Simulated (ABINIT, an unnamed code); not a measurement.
# A GW chain in ABINIT: LiF (P6_3mc), part 3 of 3

Wanted: ground state, empty states, screening and self-energy for LiF (P6_3mc).

ABINIT 10.8.3.22 (patched build); LDA and many-body steps on it, plane waves. Known limits of the many-body steps: not at the basis limit; coarse k mesh.

So far. Step 3 (Bands along the symmetry lines): The gap is 7.629 eV, as in the run before at this level. Step 4 (Empty states on the mesh, 3×3×2 mesh, 79 bands): On this mesh the gap is 7.629 eV.

### 5. Screening, 3×3×2 mesh, 73 bands, screening to 176.9 eV

The RPA dielectric matrix is built and inverted for each q.

This step: RPA screening on LDA, plane waves, norm-conserving pseudopotentials.

run.abi reads:

```
acell 3*1.0 Angstrom
rprim 
  3.060939817494 -0.000000000024 0.000000000000
  -1.530469908727 2.650851641417 0.000000000000
  0.000000000000 0.000000000000 4.807324570000
ntypat 2
znucl 3 9
natom 4
typat 1 1 2 2
xred 
  0.333333333333 0.666666666667 0.381154260000
  0.666666666667 0.333333333333 0.881154260000
  0.333333333333 0.666666666667 0.993843740000
  0.666666666667 0.333333333333 0.493843740000
pp_dirpath "pseudos"
pseudos "Li.upf, F.upf"
ecut 36
ngkpt 3 3 2
nshiftk 1
shiftk 0 0 0
kptopt 1
chksymbreak 0
istwfk *1
occopt 1
irdwfk 1
optdriver 3
nband 73
ecuteps 6.5
inclvkb 2
awtr 1
symchi 1
indata_prefix "in"
outdata_prefix "out"
tmpdata_prefix "tmp"
```

Run with:

```console
$ abinit run.abi > log
```

Numbers of over 12 decimals in the logs are rounded to 6 here.

Output:

```text
.Version 10.8.3.22 of ABINIT. v10.8.2 released Aug 2026.

 Symmetries : space group P6_3 m c (#186); Bravais hP (primitive hexag.)
[... echo of the input left out ...]
== DATASET  1 ==================================================================
-   mpi_nproc: 1, omp_nthreads: -1 (-1 if OMP is not activated)

--- !DatasetInfo
iteration_state: {dtset: 1, }
dimensions: {natom: 4, nkpt: 6, mband: 73, nsppol: 1, nspinor: 1, nspden: 1, mpw: 2730, }
cutoff_energies: {ecut:  36.0, pawecutdg:  -1.0, }
electrons: {nelect:   2.00000000E+01, charge:   0.00000000E+00, occopt:   1.00000000E+00, tsmear:   1.00000000E-02, }

 SCREENING: Calculation of the susceptibility and dielectric matrices

 Based on a program developped by R.W. Godby, V. Olevano, G. Onida, and L. Reining.
 Incorporated in ABINIT by V. Olevano, G.-M. Rignanese, and M. Torrent.
.Using double precision arithmetic ; gwpc =  8

[... cell and pseudopotentials left out ...]
--------------------------------------------------------------------------------

 ==== K-mesh for the wavefunctions ====
 Number of points in the irreducible wedge :     6
[... list of points left out ...]
 Together with 12 symmetry operations and time-reversal symmetry
 yields    18 points in the full Brillouin Zone.

 ==== Q-mesh for the screening function ====
 Number of points in the irreducible wedge :     6
[... list of points left out ...]
 Together with 12 symmetry operations and time-reversal symmetry
 yields    18 points in the full Brillouin Zone.

 setmesh: FFT mesh size selected  =    20x   20x   36
          total number of points  =        14400

 vcoul_init : cutoff-mode = AUXILIARY_FUNCTION
 q-points for optical limit:   1
     1)      0.000010    0.000020    0.000030

- screening: taking advantage of time-reversal symmetry
- Maximum band index for partially occupied states nbvw = 10
- Remaining bands to be divided among processors   nbcw = 63
- Number of bands treated by each node ~63

 Number of electrons calculated from density =   20.0000; Expected =   20.0000
 average of density, n =  0.075978
 r_s =    1.4647
 omega_plasma =   26.5889 [eV]

 calculating chi0 at frequencies [eV] :
  1    0.000000E+00    0.000000E+00
  2    0.000000E+00    2.658891E+01

--------------------------------------------------------------------------------
  q-point number  1        q = ( 0.000000, 0.000000, 0.000000) [r.l.u.]
--------------------------------------------------------------------------------
[... chi0 elements left out ...]
 For q-point:  0.000010 0.000020 0.000030
  dielectric constant =   1.8656
  dielectric constant without local fields =   1.9724

  Average fulfillment of the sum rule on Im[epsilon] for q-point    1 :     56.48  [%]
[... wings left out ...]
  q-point number  2        q = ( 0.333333, 0.000000, 0.000000) [r.l.u.]
--------------------------------------------------------------------------------
[... chi0 elements left out ...]
  Average fulfillment of the sum rule on Im[epsilon] for q-point    2 :     62.94  [%]

 [... 4 further q-points ...]
```

Numbers from this step:

- ε∞ with local fields, on this mesh, along the program's q direction: 1.866
- the same without local fields: 1.972
- plasma frequency: 26.59 eV
- plane waves in the screening matrix: 221

Local fields lower ε∞ by 5 %. On a Γ-centred mesh this coarse the value itself is usually too large, while a short band sum pulls it down.

### 6. Self-energy, 3×3×2 mesh, 73 bands, screening to 176.9 eV

The self-energy is evaluated for the states that the input lists, and the levels follow from it, in one-shot runs by the linearised quasiparticle equation.

This step: G0W0 on LDA, plane waves, norm-conserving pseudopotentials.

Edit run.abi of step 5 so:

```diff
@@ -25,8 +25,15 @@
 irdwfk 1
-optdriver 3
+optdriver 4
 nband 73
+gwcalctyp 0
+ecutsigx 36
+symsigma 1
+nkptgw 1
+kptgw 
+  0.0000000000 0.0000000000 0.0000000000
+bdgw 
+  8 12
 ecuteps 6.5
-inclvkb 2
-awtr 1
-symchi 1
+irdscr 1
+ppmodel 1
 indata_prefix "in"
```

Run with:

```console
$ abinit run.abi > log
```

Output:

```text
.Version 10.8.3.22 of ABINIT. v10.8.2 released Aug 2026.

 Symmetries : space group P6_3 m c (#186); Bravais hP (primitive hexag.)
[... echo of the input left out ...]
== DATASET  1 ==================================================================
-   mpi_nproc: 1, omp_nthreads: -1 (-1 if OMP is not activated)

--- !DatasetInfo
iteration_state: {dtset: 1, }
dimensions: {natom: 4, nkpt: 6, mband: 73, nsppol: 1, nspinor: 1, nspden: 1, mpw: 2730, }
cutoff_energies: {ecut:  36.0, pawecutdg:  -1.0, }
electrons: {nelect:   2.00000000E+01, charge:   0.00000000E+00, occopt:   1.00000000E+00, tsmear:   1.00000000E-02, }

 SIGMA: Calculation of the GW corrections

 Based on a program developped by R.W. Godby, V. Olevano, G. Onida, and L. Reining.
 Incorporated in ABINIT by V. Olevano, G.-M. Rignanese, and M. Torrent.
.Using double precision arithmetic ; gwpc =  8

[... cell and pseudopotentials left out ...]
--------------------------------------------------------------------------------

 ==== K-mesh for the wavefunctions ====
 Number of points in the irreducible wedge :     6
[... list of points left out ...]
 Together with 12 symmetry operations and time-reversal symmetry
 yields    18 points in the full Brillouin Zone.

 ==== Q-mesh for screening function ====
 Number of points in the irreducible wedge :     6
[... list of points left out ...]
 Together with 12 symmetry operations and time-reversal symmetry
 yields    18 points in the full Brillouin Zone.

 vcoul_init : cutoff-mode = AUXILIARY_FUNCTION
 q-points for optical limit:   1
     1)      0.000010    0.000020    0.000030
 setmesh: FFT mesh size selected  =    27x   27x   50
          total number of points  =        36450

 Number of electrons calculated from density =   20.0000; Expected =   20.0000
 average of density, n =  0.075978
 r_s =    1.4647
 omega_plasma =   26.5889 [eV]

 === KS Band Gaps ===
  >>>> For spin  1
   Minimum direct gap =   7.6288 [eV], located at k-point      :   0.0000  0.0000  0.0000
   Fundamental gap    =   7.6288 [eV], Top of valence bands at :   0.0000  0.0000  0.0000
                                       Bottom of conduction at :   0.0000  0.0000  0.0000
 SIGMA fundamental parameters:
 PLASMON POLE MODEL  1
 number of plane-waves for SigmaX                 2719
 number of plane-waves for SigmaC and W            221
 number of plane-waves for wavefunctions          2719
 number of bands                                    73
 number of independent spin polarizations            1
 number of spinorial components                      1
 number of k-points in IBZ                           6
 number of q-points in IBZ                           6
 number of symmetry operations                      12
 number of k-points in BZ                           18
 number of q-points in BZ                           18
 number of frequencies for dSigma/dE                 9
 frequency step for dSigma/dE [eV]                0.25
 number of omega for Sigma on real axis              0
 max omega for Sigma on real axis  [eV]           0.00
 zcut for avoiding poles [eV]                     0.10

 EPSILON^-1 parameters (SCR file):
 dimension of the eps^-1 matrix on file            221
 dimension of the eps^-1 matrix used               221
 number of plane-waves for wavefunctions          2719
 number of bands                                    73
 number of q-points in IBZ                           6
 number of frequencies                               2
 number of real frequencies                          1
 number of imag frequencies                          1

 matrix elements of self-energy operator (all in [eV])

 Perturbative Calculation

--- !SelfEnergy_ee
iteration_state: {dtset: 1, }
kpoint     : [   0.000,    0.000,    0.000, ]
spin       : 1
KS_gap     :    7.629
QP_gap     :   12.167
Delta_QP_KS:    4.538
data: !SigmaeeData |
     Band     E0 <VxcDFT>   SigX SigC(E0)      Z dSigC/dE  Sig(E)    E-E0       E
        8  -2.904 -22.386 -30.091   4.674   0.825  -0.212 -24.887  -2.501  -5.404
        9  -2.904 -22.386 -30.091   4.674   0.825  -0.212 -24.887  -2.501  -5.404
       10  -2.751 -22.530 -30.170   4.668   0.825  -0.212 -24.981  -2.452  -5.203
       11   4.878  -9.847  -4.920  -2.605   0.898  -0.113  -7.761   2.086   6.964
       12   9.090 -12.247  -6.707  -2.524   0.884  -0.131  -9.581   2.665  11.755

== END DATASET(S) ==============================================================
================================================================================

 -outvars: echo values of variables after computation  --------
           etotal      0.0000000000E+00
            nband          73
             nkpt           6
          spgroup         186
 [... the other variables as echoed above ...]

 Calculation completed.
```

Numbers from this step:

- G0W0 gap on the points computed: 12.17 eV
- starting gap on the mesh: 7.629 eV
- k of the valence top: 0, 0, 0
- k of the conduction bottom: 0, 0, 0
- Z at the valence top: 0.825
- Z at the conduction bottom: 0.898
- least direct G0W0 gap on the computed points: 12.17 eV

The gap on the mesh goes from 7.63 eV to 12.17 eV, a correction of +4.54 eV.

Limits: finite bands, cutoff and mesh; coarse k mesh. v1 is the top filled band, c1 the lowest empty one. Levels before and after the correction, in eV, zero at the valence-band top of each column:

|  | conduction bottom | valence top |
| --- | --- | --- |
| Kohn-Sham | 7.63 | 0.00 |
| G0W0 | 12.17 | 0.00 |

```
             level  energy (eV)
Kohn-Sham  Γ v3-v2       -0.153
Kohn-Sham     Γ v1        0.000
Kohn-Sham     Γ c1        7.629
Kohn-Sham     Γ c2       11.841
     G0W0  Γ v3-v2       -0.201
     G0W0     Γ v1        0.000
     G0W0     Γ c1       12.167
     G0W0     Γ c2       16.958
```

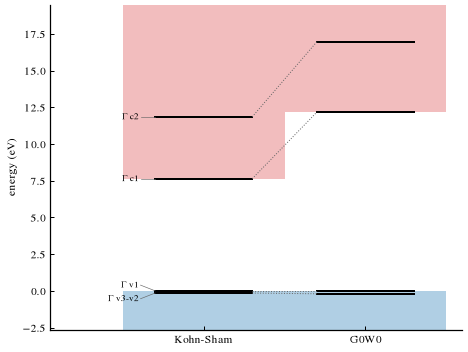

Levels before and after the correction. Shaded: valence and conduction bands.

### 8. What came out

| Item | Value |
| --- | --- |
| LDA gap | 7.63 eV, direct |
| G0W0 gap on the mesh | 12.17 eV |
| GW settings | 3×3×2 mesh, 73 bands, screening to 176.9 eV, Godby-Needs plasmon pole |
| known limits | not at the basis limit; coarse k mesh |

G0W0 moves the gap on the mesh from 7.63 eV to 12.17 eV (+4.54 eV), with Z of 0.82 and 0.90 at the edges. Local fields lower the RPA ε∞ on this mesh from 1.97 to 1.87; a Γ-centred mesh this coarse tends to raise both, most where the direct gap is narrow, while a short band sum lowers them. Only 1 of the mesh's irreducible points was corrected, so a valley elsewhere could overtake. The dearest step here is «bands along the symmetry lines». Bands and cutoff are finite, so the gap is not at the basis limit. The miss can reach some tenths of an eV and take either sign; the mesh is an error of its own. In the G0W0 run levels were corrected at 1 k point alone, so a gap called «on the mesh» is the least over those, and an edge elsewhere would be missed. The 3×3×2 mesh is coarse for this cell, which bears on the long-range parts of exchange and screening.

[Paths, hosts, dates, memory and timing lines, banners, echoed tables and standing remarks are left out of the program output.]

[Logs are printed without paths, hosts, clocks, repeated set-up lines and the standing remarks that a program may print on its own settings, such as how far it seeks lower states.]

[Runs of the session that timed out or met a known fault of the program may be left out.]

[Hosts, paths, dates, database ids (printed as entryN), source tags and the programs' standing remarks are cut or masked in the printed files.]

[G0W0 gaps are taken among the corrected bands and points alone; a level outside them can change the order at an edge.]

[Where the unnamed code stands beside ABINIT at settings called matched, ABINIT's density can come from a denser mesh and the files from another edition; pairs whose starting gaps differed by over 0.03 eV were left out, so agreement reads better than it is.]
